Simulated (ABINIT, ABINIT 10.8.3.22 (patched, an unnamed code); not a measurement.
# K2LiAlH6 (Fm-3m): G0W0 on several meshes in ABINIT

Aim: the GW shift of K2LiAlH6 (Fm-3m) against the k mesh.

Main program and level: ABINIT 10.8.3.22 (patched build); LDA and many-body steps on it, plane waves.

### 1. Starting point

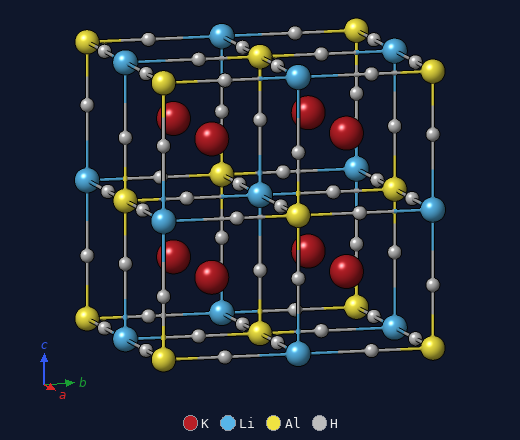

Start, viewed slightly off an axis; potassium red, lithium blue, aluminium yellow, hydrogen light grey. This picture shows the conventional cell, with its axes. Some periodic images of atoms are drawn too.

The cell and positions are those that the Materials Project relaxed with its own functionals (PBE, PBE+U or r2SCAN), kept fixed.

### 2. Empty states on the mesh, 2×2×2 mesh, 224 bands

This step: ABINIT 10.8.3.22 (patched build); DFT, LDA, plane waves, norm-conserving pseudopotentials.

The sums over transitions need many empty states on a uniform mesh; this step solves for them.

run.abi

```
acell 3*1.0 Angstrom
rprim 
  -0.000000000000 3.880349530400 3.880349530400
  3.880349530400 0.000000000000 3.880349530400
  3.880349530400 3.880349530400 0.000000000000
ntypat 4
znucl 19 3 13 1
natom 10
typat 1 1 2 3 4 4 4 4 4 4
xred 
  0.750000000000 0.750000000000 0.750000000000
  0.250000000000 0.250000000000 0.250000000000
  0.500000000000 0.500000000000 0.500000000000
  0.000000000000 -0.000000000000 -0.000000000000
  0.772107360000 0.227892640000 0.227892640000
  0.772107360000 0.227892640000 0.772107360000
  0.227892640000 0.772107360000 0.772107360000
  0.227892640000 0.772107360000 0.227892640000
  0.227892640000 0.227892640000 0.772107360000
  0.772107360000 0.772107360000 0.227892640000
pp_dirpath "pseudos"
pseudos "K.upf, Li.upf, Al.upf, H.upf"
ecut 33
ngkpt 2 2 2
nshiftk 1
shiftk 0 0 0
kptopt 1
chksymbreak 0
iscf -2
irdden 1
istwfk *1
nband 224
nbdbuf 20
tolwfr 1e-09
nstep 60
prtvol 0
indata_prefix "in"
outdata_prefix "out"
tmpdata_prefix "tmp"
```

Launch:

```bash
> abinit run.abi > log
```

Numbers of over 12 decimals in the logs are rounded to 6 here.

What it wrote:

```text
.Version 10.8.3.22 of ABINIT. v10.8.2 released Aug 2026.

 Symmetries : space group Fm -3 m (#225); Bravais cF (face-center cubic)
[... echo of the input left out ...]
== DATASET  1 ==================================================================
-   mpi_nproc: 1, omp_nthreads: -1 (-1 if OMP is not activated)

--- !DatasetInfo
iteration_state: {dtset: 1, }
dimensions: {natom: 10, nkpt: 3, mband: 224, nsppol: 1, nspinor: 1, nspden: 1, mpw: 7144, }
cutoff_energies: {ecut:  33.0, pawecutdg:  -1.0, }
[...]
2.89365    2.89365    2.90233    2.90233    2.90233    2.91843    2.91843    2.91844
   2.93176    2.93178    2.93750    2.93751    2.93751    2.95621    2.98406    2.99078
 prteigrs : prtvol=0 or 1, do not print more k-points.

== END DATASET(S) ==============================================================
================================================================================

 -outvars: echo values of variables after computation  --------
            nband         224
             nkpt           3
          spgroup         225
 [... the other variables as echoed above ...]

 Calculation completed.
```

Wall time 2.9 min (1 MPI rank of Arm Neoverse V2, shared host); peak memory 0.16 GiB.

This step gave:

```
gap                                                           : 2.154 eV
k of the valence top                                          : 0.5, 0.5, 0
k of the conduction bottom                                    : 0, 0, 0
least direct gap                                              : 2.726 eV
k points computed                                             : 3
lowest point of the top converged band, above the valence top : 70.7784 eV
```

On this mesh the gap is 2.154 eV.

The density comes from a self-consistent run that is not shown.

### 3. Screening, 2×2×2 mesh, 92 bands, screening to 114.3 eV

The RPA dielectric matrix is built and inverted for each q.

This step: RPA screening on LDA, plane waves, norm-conserving pseudopotentials.

run.abi: that of step 2 with these lines changed.

```diff
@@ -28,10 +28,11 @@
 chksymbreak 0
-iscf -2
-irdden 1
 istwfk *1
-nband 224
-nbdbuf 20
-tolwfr 1e-09
-nstep 60
-prtvol 0
+occopt 1
+irdwfk 1
+optdriver 3
+nband 92
+ecuteps 4.2
+inclvkb 2
+awtr 1
+symchi 1
 indata_prefix "in"
```

Launch:

```bash
> abinit run.abi > log
```

What it wrote:

```text
.Version 10.8.3.22 of ABINIT. v10.8.2 released Aug 2026.

 Symmetries : space group Fm -3 m (#225); Bravais cF (face-center cubic)
[... echo of the input left out ...]
== DATASET  1 ==================================================================
-   mpi_nproc: 1, omp_nthreads: -1 (-1 if OMP is not activated)

--- !DatasetInfo
iteration_state: {dtset: 1, }
dimensions: {natom: 10, nkpt: 3, mband: 92, nsppol: 1, nspinor: 1, nspden: 1, mpw: 7144, }
cutoff_energies: {ecut:  33.0, pawecutdg:  -1.0, }
electrons: {nelect:   3.00000000E+01, charge:   0.00000000E+00, occopt:   1.00000000E+00, tsmear:   1.00000000E-02, }

 SCREENING: Calculation of the susceptibility and dielectric matrices

 Based on a program developped by R.W. Godby, V. Olevano, G. Onida, and L. Reining.
 Incorporated in ABINIT by V. Olevano, G.-M. Rignanese, and M. Torrent.
.Using double precision arithmetic ; gwpc =  8

[... cell and pseudopotentials left out ...]
--------------------------------------------------------------------------------

 ==== K-mesh for the wavefunctions ====
 Number of points in the irreducible wedge :     3
[... list of points left out ...]
 Together with 48 symmetry operations and time-reversal symmetry
 yields     8 points in the full Brillouin Zone.

 ==== Q-mesh for the screening function ====
 Number of points in the irreducible wedge :     3
[... list of points left out ...]
 Together with 48 symmetry operations and time-reversal symmetry
 yields     8 points in the full Brillouin Zone.

 setmesh: FFT mesh size selected  =    40x   40x   40
          total number of points  =        64000

 vcoul_init : cutoff-mode = AUXILIARY_FUNCTION
 q-points for optical limit:   1
     1)      0.000010    0.000020    0.000030

- screening: taking advantage of time-reversal symmetry
- Maximum band index for partially occupied states nbvw = 15
- Remaining bands to be divided among processors   nbcw = 77
- Number of bands treated by each node ~77

 Number of electrons calculated from density =   30.0000; Expected =   30.0000
 average of density, n =  0.038044
 r_s =    1.8445
 omega_plasma =   18.8147 [eV]

 calculating chi0 at frequencies [eV] :
  1    0.000000E+00    0.000000E+00
  2    0.000000E+00    1.881467E+01

--------------------------------------------------------------------------------
  q-point number  1        q = ( 0.000000, 0.000000, 0.000000) [r.l.u.]
--------------------------------------------------------------------------------
[... chi0 elements left out ...]
 For q-point:  0.000010 0.000020 0.000030
  dielectric constant =   4.2331
  dielectric constant without local fields =   4.8243

  Average fulfillment of the sum rule on Im[epsilon] for q-point    1 :     60.18  [%]
[... wings left out ...]
  q-point number  2        q = ( 0.500000, 0.000000, 0.000000) [r.l.u.]
--------------------------------------------------------------------------------
[... chi0 elements left out ...]
  Average fulfillment of the sum rule on Im[epsilon] for q-point    2 :     66.55  [%]

 [... 1 further q-points ...]
```

It took 29 s on 1 MPI rank; peak memory 0.46 GiB.

Numbers from this step:

```yaml
eps_infinity_with_local_fields_on_this_mesh_along_the_program_s_q_direction: 4.233
the_same_without_local_fields: 4.824
plasma_frequency: 18.81 eV
plane_waves_in_the_screening_matrix: 331
```

Local fields lower ε∞ by 12 %. On a Γ-centred mesh this coarse the value itself is usually too large, while a short band sum pulls it down.

### 4. 2×2×2

The self-energy is evaluated for the states that the input lists, and the levels follow from it, in one-shot runs by the linearised quasiparticle equation.

This step: G0W0 on LDA, plane waves, norm-conserving pseudopotentials.

run.abi: that of step 3 with these lines changed.

```diff
@@ -31,8 +31,17 @@
 irdwfk 1
-optdriver 3
+optdriver 4
 nband 92
+gwcalctyp 0
+ecutsigx 33
+symsigma 1
+nkptgw 2
+kptgw 
+  0.5000000000 0.5000000000 0.0000000000
+  0.0000000000 0.0000000000 0.0000000000
+bdgw 
+  14 18
+  14 19
 ecuteps 4.2
-inclvkb 2
-awtr 1
-symchi 1
+irdscr 1
+ppmodel 1
 indata_prefix "in"
```

Launch:

```bash
> abinit run.abi > log
```

What it wrote:

```text
.Version 10.8.3.22 of ABINIT. v10.8.2 released Aug 2026.

 Symmetries : space group Fm -3 m (#225); Bravais cF (face-center cubic)
[... echo of the input left out ...]
== DATASET  1 ==================================================================
-   mpi_nproc: 1, omp_nthreads: -1 (-1 if OMP is not activated)

--- !DatasetInfo
iteration_state: {dtset: 1, }
dimensions: {natom: 10, nkpt: 3, mband: 92, nsppol: 1, nspinor: 1, nspden: 1, mpw: 7144, }
cutoff_energies: {ecut:  33.0, pawecutdg:  -1.0, }
electrons: {nelect:   3.00000000E+01, charge:   0.00000000E+00, occopt:   1.00000000E+00, tsmear:   1.00000000E-02, }

 SIGMA: Calculation of the GW corrections

 Based on a program developped by R.W. Godby, V. Olevano, G. Onida, and L. Reining.
 Incorporated in ABINIT by V. Olevano, G.-M. Rignanese, and M. Torrent.
.Using double precision arithmetic ; gwpc =  8

[... cell and pseudopotentials left out ...]
--------------------------------------------------------------------------------

 ==== K-mesh for the wavefunctions ====
 Number of points in the irreducible wedge :     3
[... list of points left out ...]
 Together with 48 symmetry operations and time-reversal symmetry
 yields     8 points in the full Brillouin Zone.

 ==== Q-mesh for screening function ====
 Number of points in the irreducible wedge :     3
[... list of points left out ...]
 Together with 48 symmetry operations and time-reversal symmetry
 yields     8 points in the full Brillouin Zone.

 vcoul_init : cutoff-mode = AUXILIARY_FUNCTION
 q-points for optical limit:   1
     1)      0.000010    0.000020    0.000030
 setmesh: FFT mesh size selected  =    54x   54x   54
          total number of points  =       157464

 Number of electrons calculated from density =   30.0000; Expected =   30.0000
 average of density, n =  0.038044
 r_s =    1.8445
 omega_plasma =   18.8147 [eV]

 === KS Band Gaps ===
  >>>> For spin  1
   Minimum direct gap =   2.7262 [eV], located at k-point      :   0.0000  0.0000  0.0000
   Fundamental gap    =   2.1545 [eV], Top of valence bands at :   0.5000  0.5000  0.0000
                                       Bottom of conduction at :   0.0000  0.0000  0.0000
 SIGMA fundamental parameters:
 PLASMON POLE MODEL  1
 number of plane-waves for SigmaX                 7119
 number of plane-waves for SigmaC and W            331
 number of plane-waves for wavefunctions          7119
 number of bands                                    92
 number of independent spin polarizations            1
 number of spinorial components                      1
 number of k-points in IBZ                           3
 number of q-points in IBZ                           3
 number of symmetry operations                      48
 number of k-points in BZ                            8
 number of q-points in BZ                            8
 number of frequencies for dSigma/dE                 9
 frequency step for dSigma/dE [eV]                0.25
 number of omega for Sigma on real axis              0
 max omega for Sigma on real axis  [eV]           0.00
 zcut for avoiding poles [eV]                     0.10

 EPSILON^-1 parameters (SCR file):
 dimension of the eps^-1 matrix on file            331
 dimension of the eps^-1 matrix used               331
 number of plane-waves for wavefunctions          7119
 number of bands                                    92
 number of q-points in IBZ                           3
 number of frequencies                               2
 number of real frequencies                          1
 number of imag frequencies                          1

 matrix elements of self-energy operator (all in [eV])

 Perturbative Calculation

--- !SelfEnergy_ee
iteration_state: {dtset: 1, }
kpoint     : [   0.500,    0.500,    0.000, ]
spin       : 1
KS_gap     :    3.368
QP_gap     :    5.596
Delta_QP_KS:    2.228
data: !SigmaeeData |
     Band     E0 <VxcDFT>   SigX SigC(E0)      Z dSigC/dE  Sig(E)    E-E0       E
       14  -0.020 -10.407 -13.655   2.110   0.775  -0.290 -11.289  -0.882  -0.902
       15   2.200 -11.328 -14.264   1.949   0.800  -0.250 -12.117  -0.789   1.411
       16   5.569  -8.666  -3.769  -3.175   0.835  -0.198  -7.228   1.438   7.007
       17   6.928  -8.995  -3.828  -3.293   0.826  -0.211  -7.448   1.548   8.475
       18   6.928  -8.995  -3.828  -3.293   0.826  -0.211  -7.448   1.548   8.475

--- !SelfEnergy_ee
iteration_state: {dtset: 1, }
kpoint     : [   0.000,    0.000,    0.000, ]
spin       : 1
KS_gap     :    2.726
QP_gap     :    4.628
Delta_QP_KS:    1.902
data: !SigmaeeData |
     Band     E0 <VxcDFT>   SigX SigC(E0)      Z dSigC/dE  Sig(E)    E-E0       E
       14   1.629 -10.927 -13.778   1.927   0.805  -0.243 -11.671  -0.744   0.885
       15   1.629 -10.927 -13.778   1.927   0.805  -0.243 -11.671  -0.744   0.885
       16   4.355  -8.665  -4.226  -3.037   0.826  -0.211  -7.507   1.158   5.513
       17   7.342  -8.598  -3.679  -3.343   0.821  -0.218  -7.305   1.293   8.635
       18   7.342  -8.598  -3.679  -3.343   0.821  -0.218  -7.305   1.293   8.635
       19   7.342  -8.598  -3.679  -3.343   0.821  -0.218  -7.305   1.293   8.635

== END DATASET(S) ==============================================================
================================================================================

 -outvars: echo values of variables after computation  --------
           etotal      0.0000000000E+00
            nband          92
             nkpt           3
          spgroup         225
 [... the other variables as echoed above ...]

 Calculation completed.
```

Wall time 20 s (1 MPI rank); peak memory 0.44 GiB.

Numbers from this step:

- G0W0 gap on the points computed: 4.102 eV
- starting gap on the mesh: 2.154 eV
- k of the valence top: 0.5, 0.5, 0
- k of the conduction bottom: 0, 0, 0
- Z at the valence top: 0.8
- Z at the conduction bottom: 0.826
- least direct G0W0 gap on the computed points: 4.628 eV

The gap on the mesh goes from 2.15 eV to 4.10 eV, a correction of +1.95 eV.

### 5. Empty states on the mesh, 4×4×4 mesh, 100 bands

This step: DFT, LDA, plane waves, norm-conserving pseudopotentials.

run.abi: that of step 4 with these lines changed.

```diff
@@ -23,3 +23,3 @@
 ecut 33
-ngkpt 2 2 2
+ngkpt 4 4 4
 nshiftk 1
@@ -28,20 +28,10 @@
 chksymbreak 0
+iscf -2
+irdden 1
 istwfk *1
-occopt 1
-irdwfk 1
-optdriver 4
-nband 92
-gwcalctyp 0
-ecutsigx 33
-symsigma 1
-nkptgw 2
-kptgw 
-  0.5000000000 0.5000000000 0.0000000000
-  0.0000000000 0.0000000000 0.0000000000
-bdgw 
-  14 18
-  14 19
-ecuteps 4.2
-irdscr 1
-ppmodel 1
+nband 100
+nbdbuf 8
+tolwfr 1e-09
+nstep 60
+prtvol 0
 indata_prefix "in"
```

Launch:

```bash
> abinit run.abi > log
```

What it wrote:

```text
.Version 10.8.3.22 of ABINIT. v10.8.2 released Aug 2026.

 Symmetries : space group Fm -3 m (#225); Bravais cF (face-center cubic)
[... echo of the input left out ...]
== DATASET  1 ==================================================================
-   mpi_nproc: 1, omp_nthreads: -1 (-1 if OMP is not activated)

--- !DatasetInfo
iteration_state: {dtset: 1, }
dimensions: {natom: 10, nkpt: 8, mband: 100, nsppol: 1, nspinor: 1, nspden: 1, mpw: 7165, }
cutoff_energies: {ecut:  33.0, pawecutdg:  -1.0, }
[...]
1.29553    1.32740    1.40370    1.43364    1.43364    1.43364    1.44157    1.44157
   1.44157    1.45747    1.45747    1.50270    1.50270    1.50270    1.51033    1.52230
   1.52230    1.52230    1.57479    1.57501
 prteigrs : prtvol=0 or 1, do not print more k-points.

== END DATASET(S) ==============================================================
================================================================================

 -outvars: echo values of variables after computation  --------
            nband         100
             nkpt           8
          spgroup         225
 [... the other variables as echoed above ...]

 Calculation completed.
```

Wall time 2.6 min (1 MPI rank); peak memory 0.16 GiB.

Numbers from this step:

```
gap                                                           : 2.154 eV
k of the valence top                                          : 0.5, 0.5, 0
k of the conduction bottom                                    : 0, 0, 0
least direct gap                                              : 2.726 eV
k points computed                                             : 8
lowest point of the top converged band, above the valence top : 36.77 eV
```

On this mesh the gap is 2.154 eV.

### 6. Screening, 4×4×4 mesh, 92 bands, screening to 114.3 eV

This step: RPA screening on LDA, plane waves, norm-conserving pseudopotentials.

run.abi: that of step 5 with these lines changed.

```diff
@@ -28,10 +28,11 @@
 chksymbreak 0
-iscf -2
-irdden 1
 istwfk *1
-nband 100
-nbdbuf 8
-tolwfr 1e-09
-nstep 60
-prtvol 0
+occopt 1
+irdwfk 1
+optdriver 3
+nband 92
+ecuteps 4.2
+inclvkb 2
+awtr 1
+symchi 1
 indata_prefix "in"
```

Launch:

```bash
> abinit run.abi > log
```

What it wrote:

```text
.Version 10.8.3.22 of ABINIT. v10.8.2 released Aug 2026.

 Symmetries : space group Fm -3 m (#225); Bravais cF (face-center cubic)
[... echo of the input left out ...]
== DATASET  1 ==================================================================
-   mpi_nproc: 1, omp_nthreads: -1 (-1 if OMP is not activated)

--- !DatasetInfo
iteration_state: {dtset: 1, }
dimensions: {natom: 10, nkpt: 8, mband: 92, nsppol: 1, nspinor: 1, nspden: 1, mpw: 7165, }
cutoff_energies: {ecut:  33.0, pawecutdg:  -1.0, }
electrons: {nelect:   3.00000000E+01, charge:   0.00000000E+00, occopt:   1.00000000E+00, tsmear:   1.00000000E-02, }

 SCREENING: Calculation of the susceptibility and dielectric matrices

 Based on a program developped by R.W. Godby, V. Olevano, G. Onida, and L. Reining.
 Incorporated in ABINIT by V. Olevano, G.-M. Rignanese, and M. Torrent.
.Using double precision arithmetic ; gwpc =  8

[... cell and pseudopotentials left out ...]
--------------------------------------------------------------------------------

 ==== K-mesh for the wavefunctions ====
 Number of points in the irreducible wedge :     8
[... list of points left out ...]
 Together with 48 symmetry operations and time-reversal symmetry
 yields    64 points in the full Brillouin Zone.

 ==== Q-mesh for the screening function ====
 Number of points in the irreducible wedge :     8
[... list of points left out ...]
 Together with 48 symmetry operations and time-reversal symmetry
 yields    64 points in the full Brillouin Zone.

 setmesh: FFT mesh size selected  =    40x   40x   40
          total number of points  =        64000

 vcoul_init : cutoff-mode = AUXILIARY_FUNCTION
 q-points for optical limit:   1
     1)      0.000010    0.000020    0.000030

- screening: taking advantage of time-reversal symmetry
- Maximum band index for partially occupied states nbvw = 15
- Remaining bands to be divided among processors   nbcw = 77
- Number of bands treated by each node ~77

 Number of electrons calculated from density =   30.0000; Expected =   30.0000
 average of density, n =  0.038044
 r_s =    1.8445
 omega_plasma =   18.8147 [eV]

 calculating chi0 at frequencies [eV] :
  1    0.000000E+00    0.000000E+00
  2    0.000000E+00    1.881467E+01

--------------------------------------------------------------------------------
  q-point number  1        q = ( 0.000000, 0.000000, 0.000000) [r.l.u.]
--------------------------------------------------------------------------------
[... chi0 elements left out ...]
 For q-point:  0.000010 0.000020 0.000030
  dielectric constant =   3.4867
  dielectric constant without local fields =   3.9743

  Average fulfillment of the sum rule on Im[epsilon] for q-point    1 :     60.38  [%]
[... wings left out ...]
  q-point number  2        q = ( 0.250000, 0.000000, 0.000000) [r.l.u.]
--------------------------------------------------------------------------------
[... chi0 elements left out ...]
  Average fulfillment of the sum rule on Im[epsilon] for q-point    2 :     71.40  [%]

 [... 6 further q-points ...]
```

Wall time 3.8 min (1 MPI rank); peak memory 0.97 GiB.

This step gave:

```
ε∞ with local fields, on this mesh, along the program's q direction : 3.487
the same without local fields                                       : 3.974
plasma frequency                                                    : 18.81 eV
plane waves in the screening matrix                                 : 331
```

(Part 1 of 2 ends here.)

[Paths, hosts, dates, memory and timing lines, banners, echoed tables and standing remarks are left out of the program output.]

[Logs are printed without paths, hosts, clocks, repeated set-up lines and the standing remarks that a program may print on its own settings, such as how far it seeks lower states.]

[Runs of the session that timed out or met a known fault of the program may be left out.]

[Hosts, paths, dates, database ids (printed as entryN), source tags and the programs' standing remarks are cut or masked in the printed files.]

[G0W0 gaps are taken among the corrected bands and points alone; a level outside them can change the order at an edge.]

[Where the unnamed code stands beside ABINIT at settings called matched, ABINIT's density can come from a denser mesh and the files from another edition; pairs whose starting gaps differed by over 0.03 eV were left out, so agreement reads better than it is.]
